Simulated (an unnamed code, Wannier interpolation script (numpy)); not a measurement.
**MnSe: Hall response at cheaper and tighter settings**

Cheaper and tighter settings are run for MnSe. Which results move, and what do they cost?

Calculated with the unnamed code; PBE with U = 4 eV on Mn, plane waves, spinors with spin–orbit coupling; Wannier interpolation.

The database entry behind the starting cell differs from later determinations by our own check (about 0.4 % short), so it need not match the best structure at ambient conditions.

### 1. The structure

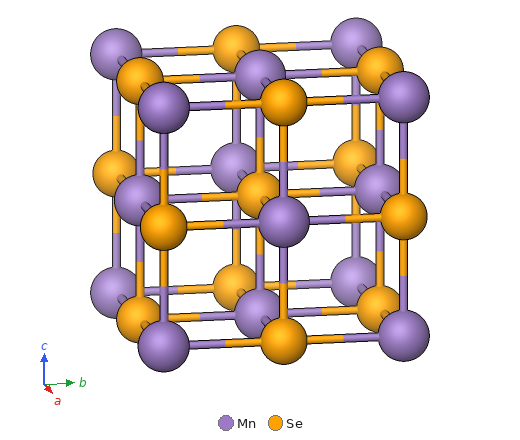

The cell as given, slightly off an axis (manganese light purple, selenium orange). This picture shows the conventional cell, with its axes. Some periodic images of atoms are drawn too.

The cell is taken from the Crystallography Open Database. 

### 2. The state with spin–orbit coupling, the unnamed code

Anomalous and spin Hall currents need spin–orbit coupling here, so the states are spinors from the start. The run fixes the density and the energy scale for the windows of the Wannier step. With the coupling on, the direction of the moments lowers the symmetry and decides which components may be finite. A path through the zone is solved too, as a test for the model.

Starting order: parallel moments, majority spin along (0.00, 0.00, 1.00).

File input.yaml:

```yaml
crystal:
  lattice:
    - [0.0, 2.72, 2.72]
    - [2.72, 0.0, 2.72]
    - [2.72, 2.72, 0.0]
  atoms:
    - { symbol: Mn, position: [0.0, 0.0, 0.0], spin: 4.5, spin_axis: [0.0, 0.0, 1.0] }
    - { symbol: Se, position: [0.5, 0.5, 0.5] }
kpoints:
  mp_grid: { grid: [6, 6, 6] }
  band_path:
    path:
      - [0.0, 0.0, 0.0]
      - [0.5, 0.0, 0.5]
      - [0.625, 0.25, 0.625]
      - [0.375, 0.375, 0.75]
      - [0.0, 0.0, 0.0]
      - [0.5, 0.5, 0.5]
    npoints: 15
scf:
  occupations: { method: fermi_dirac, width: 0.05 }
  n_extra_bands: 9
  max_iter: 120
hamiltonian:
  xc: pbe
  pseudopotentials: { kind: nc_fr }
  hubbard: { sites: [{ species: Mn, l: d, u_eff: 4.0 }] }
magnetization:
  noncollinear: true
  spin_orbit: true
basis:
  ecutwfc: 910.0
output:
  write_bands: true
  eigenvalues: true
checkpoint:
  write: ck
```

On the command line:

```bash
$ dft run input.yaml --threads 2 --pin off --max-ram 5120MiB --backend cpu --events-out ev --progress --plain --runs-dir out
```

Numbers of over 12 decimals in the logs are rounded to 6 here.

What it wrote:

```text
Warning: basis.ecutwfc = 910 eV is below the records' recommended 1306.14654 eV, and the density's cutoff is lower with it unless basis.ecutrho_ratio is high enough to keep the records' density cutoff: compare with a run at a higher cutoff
scf.n_extra_bands = 9 over 31 filled bands (N_el = 31.0): the run solves 40 bands
Engine: dft, aarch64-unknown-linux-gnu
Pseudopotentials: kind: nc_fr
[...]
k-point 1: bands = [... 27 lower, 9.8684, 9.9945, 10.4965, 10.6377, 13.5525, 13.6096, 13.6336, 14.0054, ... 5 higher]
  k-point 2: bands = [... 27 lower, 9.2404, 9.3579, 11.0407, 11.1788, 13.8201, 14.0670, 14.0792, 14.4524, ... 5 higher]
  k-point 29: bands = [... 27 lower, 8.3560, 8.5778, 8.6107, 8.8410, 11.6563, 12.3859, 13.0947, 13.6815, ... 5 higher]
Occupation matrices written to <dir>
[key lines of the parts left out:]
SCF converged after 11 iterations
Magnetization: |M| = 4.9989 μB,  M = (+0.0000, +0.0000, +4.9989) μB
Free energy (F): -6261.081435 eV
Fermi energy:    11.585366 eV
```

It took 41 s on 2 threads of Arm Neoverse V1, shared host; peak memory 0.9 GiB.

Numbers from this step:

```
Fermi energy                      : 11.59 eV
gap, the smaller of mesh and path : 0.17 eV
magnetization                     : 4.999 μB
```

The run ends ferromagnetic, in the typed pattern.

The cutoff lies under the one recommended for these potentials, to save time; total energies need not be converged at it.

### 3. The Wannier set

Hall sums need up to millions of k-points, far too many to solve directly. Wannier functions carry the Hamiltonian from a coarse mesh to any point. States in the frozen window are kept exactly on the mesh, and the wide outer window gives the s and p orbitals states to project on.

Trial orbitals: Mn 4s, Mn 3d, Se 4s and Se 4p (20 spinor functions). The windows are counted from 11.57 eV, midway between the highest filled and the lowest empty state of the run before: outer to 10.3 eV above it, frozen to 1.7 eV.

input.yaml, the sections that differ from step 2:

```yaml
kpoints:
  mp_grid: { grid: [6, 6, 6] }
checkpoint:
  read: ck
  post_process_only: true
output:
  wannier:
    kmesh: [4, 4, 4]
    projections:
      - { species: Mn, l: s, shell: 4 }
      - { species: Mn, l: d, shell: 3 }
      - { species: Se, l: s, shell: 4 }
      - { species: Se, l: p, shell: 4 }
    seedname: w
    disentanglement:
      window: [-2.93, 21.92]
      frozen_window: [-2.93, 13.3]
      conv_tol: 1.0e-07
      mix: 1.0
    minimise: true
    conv_tol: 1.0e-05
    max_iter: 1500
    write_tb: true
    ahc: { kmesh: [16, 16, 16], sigma_tolerance_s_per_cm: 10.0 }
# crystal, scf, hamiltonian, magnetization, basis: as in step 2
```

What it wrote:

```text
[...]
davidson cushion auto → off  (block headroom 9 ≥ Hubbard manifold empty extent 5; pin scf.eigensolver.cushion to override)
Crystal: 2 atoms, lattice volume = 40.247 Å³
Basis set: ecut = 910 eV, 2565 PW (Γ)
Bands: 40, of which v1, the nominal top of the filled ones, is band 31 counted from 1 (30 counted from 0)
Symmetry: 8 space group operations + 8 with time reversal
[...]
WARN: <dir> 1278 periodic images of 1056 elements of H(R) lie 4.88e-4 to 1.95e-3 Å beyond their element's nearest image, near the 9.77e-4 Å window within which an element is shared among its images; whether they share it moves the interpolated H(k) by 9.8e-2 eV (Frobenius norm, root mean square over the Brillouin zone); at the model's own mesh points H(k) does not change
[key lines of the parts left out:]
Magnetization: |M| = 4.9989 μB,  M = (+0.0000, -0.0000, +4.9989) μB
Free energy (F): -6261.081435 eV
Fermi energy:    11.585366 eV
```

Elapsed: 2.7 min, on 2 threads; peak memory 0.96 GiB.

Numbers from this step:

```yaml
gauge_invariant_spread: 22.56 Å²
total_spread: 26.30 Å²
line_searches_of_the_spread: 37
subspace_iterations: 15
mean_miss_of_frozen_states_between_mesh_points: 0.01141 eV
```

The run warns that some states missed the solver's threshold; the test on the path below shows whether that reached the model.

### 4. Sums over the zone

The Berry curvature peaks sharply where spin–orbit coupling splits states near the Fermi energy, so the sum is repeated on finer meshes, and a temperature smooths the occupation step.

A script picks the subspace from the projections, lowers the spread by a short descent, and takes spin and orbital operators from the orthonormalised projections. Pairs of states closer than 0.02 eV are damped in the spin and orbital sums (the key broadening serves the optics alone). Meshes are rounded to multiples of the Wannier mesh, and the results are averaged over the point group, which imposes its zeros and equalities. The tops of the windows are set anew from the energies on the Wannier mesh. Vectors are given as (σ_yz, σ_zx, σ_xy). The axis is that of the majority spin, which the programs print as a positive magnetization (up less down electrons); the magnetic moment of electrons points against their spin, so papers that count along it give the other sign.

File berry.in:

```
seed = w
model = projections
fermi_energy = 11.57112
temperature = 100
threads = 2
moments = 0.000 0.000 4.277  -0.000 -0.000 0.125
meshes = 24 24 24  52 52 52  80 80 80
reduce_mesh = true
outer_window = -2.93 21.83
frozen_window = -2.93 13.55
subspace_iterations = 15
spread_steps = 150
start = atomic
broadening = 0.2
plane = -0.5 -0.0 -0.5  1 0 0  0 0 1
plane_points = 61
tight_binding_limit = true
bands_file = bands.tsv
path = 0 0 0  0.5 0 0.5  0.625 0.25 0.625  0.375 0.375 0.75  0 0 0  0.5 0.5 0.5
check_window = 1.59
```

On the command line:

```bash
$ python berry.py berry.in
```

What it wrote:

```text
Wannier interpolation of Berry-phase quantities

 bands 48, functions 20, k-points 64 (4 4 4), neighbours 8
 states in the outer window: 22 to 29; frozen: 13 to 19
 subspace: Omega_I = 22.2798 A^2 after 15 iterations; least singular value of the projections 4.03e-01; spread descent 14 steps; share on the trial orbitals 0.9874
 total spread 27.6981 A^2
   n      centre (A)                     spread (A^2)
   1    0.0000    0.0000    0.0000     2.9142
   2    0.0000    0.0000    0.0000     3.3589
   3    0.0000    0.0000    0.0000     0.5765
   4    0.0000    0.0000    0.0000     0.6710
   5    0.0000    0.0000    0.0000     0.5781
   6    0.0000    0.0000    0.0000     1.0341
[...]
sums are averaged over 16 operations of the point group (8 with time reversal)

 bands on the path within 1.59 eV of the Fermi level: miss against the run's own, r.m.s. 72.6 meV, largest 463 meV (299 levels)
 model ready after 1 s

 anomalous Hall conductivity at the Fermi level (S/cm)
   mesh            T = 0: yz          zx          xy    |  T: yz          zx          xy       seconds   points summed
   24   24   24          0.0         0.0         0.0  |         0.0         0.0         0.0       5.9     13824
   52   52   52          0.0         0.0         0.0  |         0.0         0.0         0.0       5.4     12544
   80   80   80          0.0         0.0         0.0  |         0.0         0.0         0.0      17.9     41024
 mesh 24 24 24: spin Hall z:xy x:yz y:zx      -0.1      -2.4      -2.4; orbital     -82.1     -81.9     -81.9; Nernst   0.000   0.000   0.000
 mesh 52 52 52: spin Hall z:xy x:yz y:zx      -0.1      -2.4      -2.4; orbital     -82.1     -81.9     -81.9; Nernst   0.000   0.000   0.000
 mesh 80 80 80: spin Hall z:xy x:yz y:zx      -0.1      -2.4      -2.4; orbital     -82.1     -81.9     -81.9; Nernst   0.000   0.000   0.000
 without the off-diagonal position elements, mesh 52 52 52, at T:         0.0         0.0         0.0
 largest part removed by the averaging on the shifted mesh 24 24 24 (noise of model and mesh): ahc 0, shc 0, ohc 0

 at the Fermi level, T = 100 K: states below 13.000, density of states 0.001 /eV a cell
[...]
plasma energies xx yy zz (eV):    0.024    0.024    0.024
 spin moment of the model (muB):    0.000    0.000    4.969
 orbital moment about the atoms (muB):   0.0000   0.0000   0.0101
 spin Hall conductivity ((hbar/e) S/cm); rows current, columns field
   x         0.0        0.0        0.0
             0.0        0.0       -2.4
             0.0        2.4        0.0
   y         0.0        0.0        2.4
             0.0        0.0        0.0
            -2.4        0.0        0.0
   z         0.0       -0.1        0.0
             0.1        0.0        0.0
             0.0        0.0        0.0
 orbital (atom-centred) Hall conductivity ((hbar/e) S/cm); rows current, columns field
   x         0.0        0.0        0.0
             0.0        0.0      -81.9
             0.0       81.9        0.0
   y         0.0        0.0       81.9
             0.0        0.0        0.0
           -81.9        0.0        0.0
   z         0.0      -82.1        0.0
            82.1        0.0        0.0
             0.0        0.0        0.0
[...]
curvature map on 61 x 61 points: largest |Omega| x y z (A^2)        0.5        0.4        4.0

 done after 35 s
```

The job ended after 36 s (2 threads; peak memory 0.15 GiB).

The model misses the run's bands near the Fermi energy by more than 50 meV r.m.s. or 400 meV, so its sums are not taken as properties.

Numbers from this step:

```
least singular value of the projections            : 0.4027
miss along the path near the Fermi energy, r.m.s.  : 0.07256 eV
miss along the path near the Fermi energy, largest : 0.4632 eV
```

### 5. The state with spin–orbit coupling, the unnamed code

The chain is run anew with the cutoff, the self-consistent mesh and the Wannier mesh raised together, so their effects aren't told apart.

Starting order: parallel moments, majority spin along (0.00, 0.00, 1.00).

input.yaml, the sections that differ from step 3:

```yaml
kpoints:
  mp_grid: { grid: [7, 7, 7] }
  band_path:
    path:
      - [0.0, 0.0, 0.0]
      - [0.5, 0.0, 0.5]
      - [0.625, 0.25, 0.625]
      - [0.375, 0.375, 0.75]
      - [0.0, 0.0, 0.0]
      - [0.5, 0.5, 0.5]
    npoints: 15
basis:
  ecutwfc: 1040.0
output:
  write_bands: true
  eigenvalues: true
checkpoint:
  write: ck
# crystal, scf, hamiltonian, magnetization: as in step 3
```

On the command line:

```bash
$ dft run input.yaml --threads 2 --pin off --max-ram 5120MiB --backend cpu --events-out ev --progress --plain --runs-dir out
```

What it wrote:

```text
[...]
Crystal: 2 atoms, lattice volume = 40.247 Å³
Basis set: ecut = 1040 eV, 3119 PW (Γ)
Bands: 40, of which v1, the nominal top of the filled ones, is band 31 counted from 1 (30 counted from 0)
Symmetry: 8 space group operations + 8 with time reversal
[...]
k-points: 40 of 343 (time reversal used)
[...]
k-point 1: bands = [... 27 lower, 9.9660, 10.0870, 10.4391, 10.5726, 13.5260, 13.5570, 13.5838, 13.8519, ... 5 higher]
  k-point 2: bands = [... 27 lower, 9.3913, 9.5120, 10.8746, 11.0153, 13.7010, 13.9230, 13.9385, 14.5985, ... 5 higher]
  k-point 39: bands = [... 27 lower, 7.9217, 7.9691, 8.7487, 8.8741, 12.4823, 12.7380, 13.6721, 13.8652, ... 5 higher]
Occupation matrices written to <dir>
[key lines of the parts left out:]
SCF converged after 11 iterations
Magnetization: |M| = 4.9989 μB,  M = (+0.0000, -0.0000, +4.9989) μB
Free energy (F): -6261.847103 eV
Fermi energy:    11.686435 eV
```

Wall time 60 s (2 threads); peak memory 1.1 GiB.

Numbers from this step:

- Fermi energy: 11.69 eV
- gap, the smaller of mesh and path: 0.193 eV
- magnetization: 4.999 μB

The run ends ferromagnetic, in the typed pattern.

Against the run before, the free energy moves by -383 meV an atom.

### 6. Wannier functions

The Wannier step is made anew for this run.

Trial orbitals: Mn 4s, Mn 3d, Se 4s and Se 4p (20 spinor functions). The windows are counted from 11.57 eV, midway between the highest filled and the lowest empty state of the run before: outer to 10.3 eV above it, frozen to 1.7 eV.

input.yaml, the sections that differ from step 5:

```yaml
kpoints:
  mp_grid: { grid: [7, 7, 7] }
checkpoint:
  read: ck
  post_process_only: true
output:
  wannier:
    kmesh: [5, 5, 5]
    projections:
      - { species: Mn, l: s, shell: 4 }
      - { species: Mn, l: d, shell: 3 }
      - { species: Se, l: s, shell: 4 }
      - { species: Se, l: p, shell: 4 }
    seedname: w
    disentanglement:
      window: [-2.94, 21.91]
      frozen_window: [-2.94, 13.31]
      conv_tol: 1.0e-07
      mix: 1.0
    minimise: true
    conv_tol: 1.0e-05
    max_iter: 1500
    write_tb: true
    ahc: { kmesh: [15, 15, 15], sigma_tolerance_s_per_cm: 50.0 }
# crystal, scf, hamiltonian, magnetization, basis: as in step 5
```

What it wrote:

```text
[...]
Crystal: 2 atoms, lattice volume = 40.247 Å³
Basis set: ecut = 1040 eV, 3119 PW (Γ)
Bands: 40, of which v1, the nominal top of the filled ones, is band 31 counted from 1 (30 counted from 0)
Symmetry: 8 space group operations + 8 with time reversal
[...]
k-points: 40 of 343 (time reversal used)
Projection manifold: j_resolved (fully-relativistic pseudo-atomic orbitals)
[...]
k-point 2: bands = [... 27 lower, 9.3913, 9.5120, 10.8746, 11.0153, 13.7010, 13.9230, 13.9385, 14.5985, ... 5 higher]
  k-point 39: bands = [... 27 lower, 7.9217, 7.9691, 8.7487, 8.8741, 12.4823, 12.7380, 13.6721, 13.8652, ... 5 higher]
[...]
WARN: <dir> the Wannier model cuts a band at 11.592838 eV, where the run's search finds none. The quantised σ there is wrong if the search missed it: check on a finer output.wannier.kmesh
[key lines of the parts left out:]
Magnetization: |M| = 4.9989 μB,  M = (+0.0000, -0.0000, +4.9989) μB
Free energy (F): -6261.847103 eV
Fermi energy:    11.686435 eV
```

It took 7.1 min on 2 threads; peak memory 1.2 GiB; 14 min of CPU time.

Read from the output:

* gauge-invariant spread: 23.49 Å²
* total spread: 26.93 Å²
* line searches of the spread: 33
* subspace iterations: 22
* mean miss of frozen states between mesh points: 0.006984 eV

The run warns that some states missed the solver's threshold; the test on the path below shows whether that reached the model.

### 7. Sums over the zone

The script again builds its own model from the overlaps and sums it.

File berry.in:

```
seed = w
model = projections
fermi_energy = 11.57286
temperature = 100
threads = 2
moments = 0.000 -0.000 4.280  -0.000 -0.000 0.125
meshes = 25 25 25  55 55 55  80 80 80
reduce_mesh = true
outer_window = -2.94 21.85
frozen_window = -2.94 13.56
subspace_iterations = 15
spread_steps = 150
start = atomic
broadening = 0.1
plane = -0.0 -0.5 -0.5  0 1 0  0 0 1
plane_points = 61
tight_binding_limit = true
bands_file = bands.tsv
path = 0 0 0  0.5 0 0.5  0.625 0.25 0.625  0.375 0.375 0.75  0 0 0  0.5 0.5 0.5
check_window = 1.6
```

On the command line:

```bash
$ python berry.py berry.in
```

What it wrote:

```text
Wannier interpolation of Berry-phase quantities

 bands 48, functions 20, k-points 125 (5 5 5), neighbours 8
 states in the outer window: 24 to 29; frozen: 13 to 19
 subspace: Omega_I = 23.3903 A^2 after 15 iterations; least singular value of the projections 4.27e-01; spread descent 15 steps; share on the trial orbitals 0.9887
 total spread 28.7158 A^2
   n      centre (A)                     spread (A^2)
   1    0.0000    0.0000    0.0000     2.9151
   2    0.0000    0.0000    0.0000     3.5827
   3    0.0000    0.0000    0.0000     0.5939
   4    0.0000    0.0000    0.0000     0.7240
   5    0.0000    0.0000    0.0000     0.5815
   6    0.0000    0.0000    0.0000     1.0341
[...]
sums are averaged over 16 operations of the point group (8 with time reversal)

 bands on the path within 1.6 eV of the Fermi level: miss against the run's own, r.m.s. 103.0 meV, largest 355 meV (288 levels)
 model ready after 3 s

 anomalous Hall conductivity at the Fermi level (S/cm)
   mesh            T = 0: yz          zx          xy    |  T: yz          zx          xy       seconds   points summed
   25   25   25          0.0         0.0        -0.3  |         0.0         0.0        -0.3       6.6     15625
   55   55   55          0.0         0.0        -0.3  |         0.0         0.0        -0.3       6.6     15750
   80   80   80          0.0         0.0        -0.3  |         0.0         0.0        -0.3      18.1     43625
 mesh 25 25 25: spin Hall z:xy x:yz y:zx       0.2      -2.2      -2.3; orbital    -125.0    -124.3    -124.4; Nernst   0.000   0.000   0.000
 mesh 55 55 55: spin Hall z:xy x:yz y:zx       0.2      -2.2      -2.3; orbital    -125.0    -124.3    -124.4; Nernst   0.000   0.000   0.000
 mesh 80 80 80: spin Hall z:xy x:yz y:zx       0.2      -2.2      -2.3; orbital    -124.9    -124.3    -124.4; Nernst   0.000   0.000   0.000
 without the off-diagonal position elements, mesh 55 55 55, at T:         0.0         0.0        -0.3
 largest part removed by the averaging on the shifted mesh 25 25 25 (noise of model and mesh): ahc 0, shc 0, ohc 0

 at the Fermi level, T = 100 K: states below 13.003, density of states 0.018 /eV a cell
[...]
plasma energies xx yy zz (eV):    0.709    0.709    0.709
 spin moment of the model (muB):    0.000    0.000    4.966
 orbital moment about the atoms (muB):   0.0000   0.0000   0.0095
 spin Hall conductivity ((hbar/e) S/cm); rows current, columns field
   x         0.0        0.0        0.0
             0.0        0.0       -2.2
             0.0        2.3        0.0
   y         0.0        0.0        2.2
             0.0        0.0        0.0
            -2.3        0.0        0.0
   z         0.0        0.2        0.0
            -0.2        0.0        0.0
             0.0        0.0        0.0
 orbital (atom-centred) Hall conductivity ((hbar/e) S/cm); rows current, columns field
   x         0.0        0.0        0.0
             0.0        0.0     -124.3
             0.0      124.4        0.0
   y         0.0        0.0      124.3
             0.0        0.0        0.0
          -124.4        0.0        0.0
   z         0.0     -124.9        0.0
           124.9        0.0        0.0
             0.0        0.0        0.0
[...]
curvature map on 61 x 61 points: largest |Omega| x y z (A^2)        0.3        0.4        2.9

 done after 40 s
```

Run time: 41 s. Hardware: 2 threads; peak memory 0.23 GiB; 75 s of CPU time.

The model misses the run's bands near the Fermi energy by more than 50 meV r.m.s. or 400 meV, so its sums are not taken as properties.

Read from the output:

| Quantity | Value |
| --- | --- |
| least singular value of the projections | 0.4272 |
| miss along the path near the Fermi energy, r.m.s. | 0.1030 eV |
| miss along the path near the Fermi energy, largest | 0.3555 eV |

(Continued in part 2 of 2.)

[Logs and program files are shortened in this print: banners, set-up blocks, solver, clock and traceback lines can be left out without a mark of their own.]

[Logs are printed without paths, hosts, clocks, repeated set-up lines and the standing remarks that a program may print on its own settings, such as how far it seeks lower states.]

[Hosts, paths, dates, database ids (printed as entryN), source tags and the programs' standing remarks are cut or masked in the printed files.]

[Where a cell is said to come from a database of computed structures, the database is the Materials Project.]

[Lattice constants of own cells that a recipe calls measured were typed without a cited source.]
